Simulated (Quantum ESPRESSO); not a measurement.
Ag$_{4}$Au$_{3}$: workfunction calculation (part 1 of 2)

The run: workfunction calculation of Ag$_{4}$Au$_{3}$ (slab, 7 atoms in the cell). Method and program: Kohn-Sham DFT of a periodic cell, PBE, PseudoDojo 0.4.1 SR PBE standard, no spin polarisation (Quantum ESPRESSO 7.5).

The structure derives from a Materials Project entry.

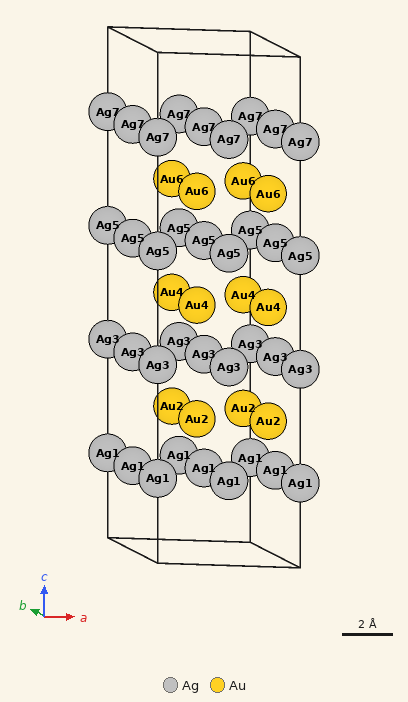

**Figure 1.** The structure (spheres-only view of the 2 × 2 repeat of the cell, with the vacuum cut short, seen slightly off an axis; atoms are numbered from 1 in the order of the input). An atom can appear more than once, as a periodic image.

### Input file
```
&CONTROL
  calculation = 'scf'
  prefix = 'pwscf'
  outdir = './tmp'
  pseudo_dir = './pseudo'
  tprnfor = .true.
  disk_io = 'low'
/
&SYSTEM
  ibrav = 0
  celldm(1) = 8
  nat = 7
  ntyp = 2
  ecutwfc = 82
  nbnd = 84
  occupations = 'smearing'
  smearing = 'fd'
  degauss = 0.00367493
/
&ELECTRONS
  conv_thr = 7d-09
  electron_maxstep = 150
  mixing_beta = 0.3
  mixing_mode = 'local-TF'
/
ATOMIC_SPECIES
Ag   107.8682 Ag.upf
Au   196.9666 Au.upf
CELL_PARAMETERS alat
  0.6933326244088  -0.0000000000000   0.0000000000000
 -0.3466663121922   0.6004436660171   0.0000000000000
  0.0000000000000   0.0000000000000   6.8716855503752
ATOMIC_POSITIONS crystal
Ag     0.0000000000    0.0000000000    0.2578142188
Au     0.6666666700    0.3333333400    0.3385428125
Ag     0.0000000000    0.0000000000    0.4192714063
Au     0.6666666700    0.3333333400    0.5000000000
Ag     0.0000000000    0.0000000000    0.5807285937
Au     0.6666666700    0.3333333400    0.6614571875
Ag     0.0000000000    0.0000000000    0.7421857812
K_POINTS automatic
8 8 1 0 0 0
```

### File pp_density.in
```
&INPUTPP
  prefix = 'pwscf'
  outdir = './tmp'
  filplot = 'density.dat'
  plot_num = 0
/
&PLOT
  nfile = 1
  filepp(1) = 'density.dat'
  iflag = 3
  output_format = 6
  fileout = 'density.cube'
/
```

### File pp_potential.in
```
&INPUTPP
  prefix = 'pwscf'
  outdir = './tmp'
  filplot = 'potential.dat'
  plot_num = 11
/
&PLOT
  nfile = 1
  filepp(1) = 'potential.dat'
  iflag = 3
  output_format = 6
  fileout = 'potential.cube'
/
```

### File pp_elf.in
```
&INPUTPP
  prefix = 'pwscf'
  outdir = './tmp'
  filplot = 'elf.dat'
  plot_num = 8
/
&PLOT
  nfile = 1
  filepp(1) = 'elf.dat'
  iflag = 3
  output_format = 6
  fileout = 'elf.cube'
/
```

Machine: 2 threads of Arm Neoverse V1, 24 GiB of memory available, shared host.

Command:
```bash
OMP_NUM_THREADS=1 mpirun -n 2 pw.x -nk 2 -in pw.in > pw.out
OMP_NUM_THREADS=1 mpirun -n 1 pp.x -in pp_density.in > pp_density.out
OMP_NUM_THREADS=1 mpirun -n 1 pp.x -in pp_potential.in > pp_potential.out
OMP_NUM_THREADS=1 mpirun -n 1 pp.x -in pp_elf.in > pp_elf.out
```

### The program's output
```
This program is part of the open-source Quantum ESPRESSO suite
     for quantum simulation of materials; please cite
         "P. Giannozzi et al., J. Phys.:Condens. Matter 21 395502 (2009);
         "P. Giannozzi et al., J. Phys.:Condens. Matter 29 465901 (2017);
         "P. Giannozzi et al., J. Chem. Phys. 152 154105 (2020);
          URL
     in publications or presentations arising from this work. More details at

     Message from routine setup:
     using ibrav=0 with symmetry is DISCOURAGED, use correct ibrav instead

     K-points division:     npool     =       2
     Subspace diagonalization in iterative solution of the eigenvalue problem:
     a serial algorithm will be used

     G-vector sticks info
     --------------------
     sticks:   dense  smooth     PW     G-vecs:    dense   smooth      PW
     Sum         685     685    199               146573   146573   23049

     Using Slab Decomposition

     bravais-lattice index     =            0
     lattice parameter (alat)  =       8.0000  a.u.
     unit-cell volume          =    1464.6948 (a.u.)^3
     number of atoms/cell      =            7
     number of atomic types    =            2
     number of electrons       =       133.00
     number of Kohn-Sham states=           84
     kinetic-energy cutoff     =      82.0000  Ry
     charge density cutoff     =     328.0000  Ry
     scf convergence threshold =      7.0E-09
     mixing beta               =       0.3000
     number of iterations used =            8  local-TF  mixing
     Exchange-correlation= PBE
                           (   1   4   3   4   0   0   0)

     celldm(1)=   8.000000  celldm(2)=   0.000000  celldm(3)=   0.000000
     celldm(4)=   0.000000  celldm(5)=   0.000000  celldm(6)=   0.000000

     crystal axes: (cart. coord. in units of alat)
               a(1) = (   0.693333  -0.000000   0.000000 )
               a(2) = (  -0.346666   0.600444   0.000000 )
               a(3) = (   0.000000   0.000000   6.871686 )

     reciprocal axes: (cart. coord. in units 2 pi/alat)
               b(1) = (  1.442309  0.832718 -0.000000 )
               b(2) = (  0.000000  1.665435 -0.000000 )
               b(3) = ( -0.000000 -0.000000  0.145525 )

     PseudoPot. # 1 for Ag read from file:
     Ag.upf
     Pseudo is Norm-conserving + core correction, Zval = 19.0
     Generated using ONCVPSP code by D. R. Hamann
     Using radial grid of 1538 points,  6 beta functions with:
                l(1) =   0
                l(2) =   0
                l(3) =   1
                l(4) =   1
                l(5) =   2
                l(6) =   2

     PseudoPot. # 2 for Au read from file:
     Au.upf
     Pseudo is Norm-conserving + core correction, Zval = 19.0
     Generated using ONCVPSP code by D. R. Hamann
     Using radial grid of 1356 points,  7 beta functions with:
                l(1) =   0
                l(2) =   0
                l(3) =   1
                l(4) =   1
                l(5) =   2
                l(6) =   2
                l(7) =   3

     atomic species   valence    mass     pseudopotential
     Ag               19.00   107.86820     Ag( 1.00)
     Au               19.00   196.96660     Au( 1.00)

     12 Sym. Ops. (no inversion) found

   Cartesian axes

     site n.     atom                  positions (alat units)
         1        Ag     tau(   1) = (   0.0000000   0.0000000   1.7716182  )
         2        Au     tau(   2) = (   0.3466663   0.2001479   2.3263598  )
         3        Ag     tau(   3) = (   0.0000000   0.0000000   2.8811013  )
         4        Au     tau(   4) = (   0.3466663   0.2001479   3.4358428  )
         5        Ag     tau(   5) = (   0.0000000   0.0000000   3.9905843  )
         6        Au     tau(   6) = (   0.3466663   0.2001479   4.5453258  )
         7        Ag     tau(   7) = (   0.0000000   0.0000000   5.1000673  )

     number of k points=    10  Fermi-Dirac smearing, width (Ry)=  0.0037
                       cart. coord. in units 2pi/alat
        k(    1) = (   0.0000000   0.0000000   0.0000000), wk =   0.0312500
        k(    2) = (   0.0000000   0.2081794   0.0000000), wk =   0.1875000
        k(    3) = (   0.0000000   0.4163588   0.0000000), wk =   0.1875000
        k(    4) = (   0.0000000   0.6245382   0.0000000), wk =   0.1875000
        k(    5) = (   0.0000000  -0.8327176   0.0000000), wk =   0.0937500
        k(    6) = (   0.1802886   0.3122691   0.0000000), wk =   0.1875000
        k(    7) = (   0.1802886   0.5204485   0.0000000), wk =   0.3750000
        k(    8) = (   0.1802886   0.7286279   0.0000000), wk =   0.3750000
        k(    9) = (   0.3605773   0.6245382   0.0000000), wk =   0.1875000
        k(   10) = (   0.3605773   0.8327176   0.0000000), wk =   0.1875000

     Dense  grid:   146573 G-vectors     FFT dimensions: (  32,  32, 320)

     Initial potential from superposition of free atoms

     starting charge     132.9978, renormalised to     133.0000

     negative rho (up, down):  2.438E-05 0.000E+00
     Starting wfcs are   70 randomized atomic wfcs +   14 random wfcs

     Self-consistent Calculation

     iteration #  1     ecut=    82.00 Ry     beta= 0.30
     Davidson diagonalization with overlap
     ethr =  1.00E-02,  avg # of iterations =  7.0

     Threshold (ethr) on eigenvalues was too large:
     Diagonalizing with lowered threshold

     Davidson diagonalization with overlap
     ethr =  2.93E-04,  avg # of iterations =  1.9

     negative rho (up, down):  4.124E-05 0.000E+00

     total energy              =   -2129.33604000 Ry
     estimated scf accuracy    <       0.39612887 Ry

     iteration #  2     ecut=    82.00 Ry     beta= 0.30
     Davidson diagonalization with overlap
     ethr =  2.98E-04,  avg # of iterations =  1.0

     negative rho (up, down):  2.190E-06 0.000E+00

     total energy              =   -2129.26629139 Ry
     estimated scf accuracy    <       0.17637929 Ry

     iteration #  3     ecut=    82.00 Ry     beta= 0.30
     Davidson diagonalization with overlap
     ethr =  1.33E-04,  avg # of iterations =  2.0

     total energy              =   -2129.29627190 Ry
     estimated scf accuracy    <       0.00570648 Ry

     iteration #  4     ecut=    82.00 Ry     beta= 0.30
     Davidson diagonalization with overlap
     ethr =  4.29E-06,  avg # of iterations =  6.7

     total energy              =   -2129.29596558 Ry
     estimated scf accuracy    <       0.00235888 Ry

     iteration #  5     ecut=    82.00 Ry     beta= 0.30
     Davidson diagonalization with overlap
     ethr =  1.77E-06,  avg # of iterations =  4.5

     total energy              =   -2129.29609256 Ry
     estimated scf accuracy    <       0.00022847 Ry

     iteration #  6     ecut=    82.00 Ry     beta= 0.30
     Davidson diagonalization with overlap
     ethr =  1.72E-07,  avg # of iterations =  2.4

     total energy              =   -2129.29609720 Ry
     estimated scf accuracy    <       0.00021010 Ry

     iteration #  7     ecut=    82.00 Ry     beta= 0.30
     Davidson diagonalization with overlap
     ethr =  1.58E-07,  avg # of iterations =  2.0

     total energy              =   -2129.29611531 Ry
     estimated scf accuracy    <       0.00001974 Ry

     iteration #  8     ecut=    82.00 Ry     beta= 0.30
     Davidson diagonalization with overlap
     ethr =  1.48E-08,  avg # of iterations =  1.3

     total energy              =   -2129.29611697 Ry
     estimated scf accuracy    <       0.00000592 Ry

     iteration #  9     ecut=    82.00 Ry     beta= 0.30
     Davidson diagonalization with overlap
     ethr =  4.45E-09,  avg # of iterations =  1.1

     total energy              =   -2129.29611815 Ry
     estimated scf accuracy    <       0.00000380 Ry

     iteration # 10     ecut=    82.00 Ry     beta= 0.30
     Davidson diagonalization with overlap
     ethr =  2.86E-09,  avg # of iterations =  2.0

     total energy              =   -2129.29611953 Ry
     estimated scf accuracy    <       0.00000054 Ry

     iteration # 11     ecut=    82.00 Ry     beta= 0.30
     Davidson diagonalization with overlap
     ethr =  4.03E-10,  avg # of iterations =  1.5

     total energy              =   -2129.29612016 Ry
     estimated scf accuracy    <       0.00000023 Ry

     iteration # 12     ecut=    82.00 Ry     beta= 0.30
     Davidson diagonalization with overlap
     ethr =  1.72E-10,  avg # of iterations =  2.5

     total energy              =   -2129.29612038 Ry
     estimated scf accuracy    <       0.00000004 Ry

     iteration # 13     ecut=    82.00 Ry     beta= 0.30
     Davidson diagonalization with overlap
     ethr =  2.67E-11,  avg # of iterations =  2.3

     total energy              =   -2129.29612040 Ry
     estimated scf accuracy    <          8.8E-09 Ry

     iteration # 14     ecut=    82.00 Ry     beta= 0.30
     Davidson diagonalization with overlap
     ethr =  6.59E-12,  avg # of iterations =  2.1

     End of self-consistent calculation

          k = 0.0000 0.0000 0.0000 ( 18141 PWs)   bands (ev):

   -97.1925 -97.1108 -97.1108 -83.5079 -83.5079 -83.3869 -83.3869 -48.5576
   -48.4936 -48.4935 -48.4752 -48.4752 -48.3887 -48.3887 -48.3887 -48.3887
   -46.9915 -46.9886 -46.9319 -46.9319 -46.9318 -46.9318 -46.8403 -46.8403
   -46.8267 -46.8267 -46.8267 -46.8267  -0.2623   0.1034   0.4935   1.9229
     2.0415   2.2955   2.3233   3.7201   3.7201   3.7381   3.7407   3.7407
     3.7679   3.8477   3.8542   3.8542   3.8900   3.8900   3.9535   3.9535
     4.0584   4.0584   4.0915   4.1438   4.1438   4.5183   4.5183   4.7642
     4.7642   4.9373   5.0193   5.0193   5.1466   5.1466   5.6987   5.6987
     5.8060   5.8060   5.8251   5.8251   6.2650   7.9030   8.4245  12.2534
    12.6883  13.0293  14.2104  14.6766  16.3896  16.8184  19.1475  19.2378
    21.6346  22.1286  22.9726  23.0355

          k = 0.0000 0.2082 0.0000 ( 18240 PWs)   bands (ev):

   -97.1916 -97.1099 -97.1099 -83.5066 -83.5066 -83.3856 -83.3856 -48.5551
   -48.4954 -48.4910 -48.4910 -48.4804 -48.4089 -48.4089 -48.3938 -48.3938
   -46.9897 -46.9873 -46.9469 -46.9469 -46.9357 -46.9357 -46.8418 -46.8418
   -46.8386 -46.8386 -46.8306 -46.8306   0.1793   0.5368   0.9215   2.1899
     2.3331   2.5969   2.6401   3.4784   3.5294   3.5451   3.6263   3.7046
     3.7714   3.8108   3.9016   3.9074   3.9274   3.9914   4.0075   4.0636
     4.0678   4.1191   4.1550   4.2461   4.3350   4.3660   4.4307   4.4492
     4.6888   4.7291   4.8117   5.0106   5.0478   5.1697   5.2275   5.6758
     5.8183   5.8653   5.8828   6.2379   7.2292   8.6322   9.4224  12.5101
    13.0362  13.3197  14.5695  14.9613  16.7255  17.1191  19.4231  19.5731
    21.8832  21.9065  22.2834  22.3561

          k = 0.0000 0.4164 0.0000 ( 18340 PWs)   bands (ev):

   -97.1895 -97.1078 -97.1078 -83.5034 -83.5034 -83.3824 -83.3824 -48.5490
   -48.5438 -48.4927 -48.4850 -48.4850 -48.4574 -48.4573 -48.4062 -48.4062
   -46.9855 -46.9843 -46.9832 -46.9828 -46.9450 -46.9449 -46.8782 -46.8782
   -46.8399 -46.8399 -46.8347 -46.8347   1.2590   1.5176   1.7698   2.5064
     2.6481   2.7934   2.8821   3.1333   3.2510   3.3329   3.4175   3.4673
     3.4695   3.7867   3.8181   3.9115   4.0248   4.1134   4.1422   4.2751
     4.3064   4.3629   4.4641   4.4745   4.5259   4.6230   4.6337   4.7227
     4.7275   4.8428   5.0297   5.1573   5.2708   5.4386   5.4437   5.6450
     5.8336   5.9324   6.4847   7.1943   8.5034  10.0416  11.4319  13.2772
    14.0862  14.3108  15.6285  15.8055  17.4668  17.5078  17.7938  18.1805
    18.5706  19.3386  20.0736  20.6018

          k = 0.0000 0.6245 0.0000 ( 18332 PWs)   bands (ev):
```

The Quantum ESPRESSO run behind this took 3.7 min on 2 MPI ranks of Arm Neoverse V1. The machine was shared with other jobs, which can slow a run.
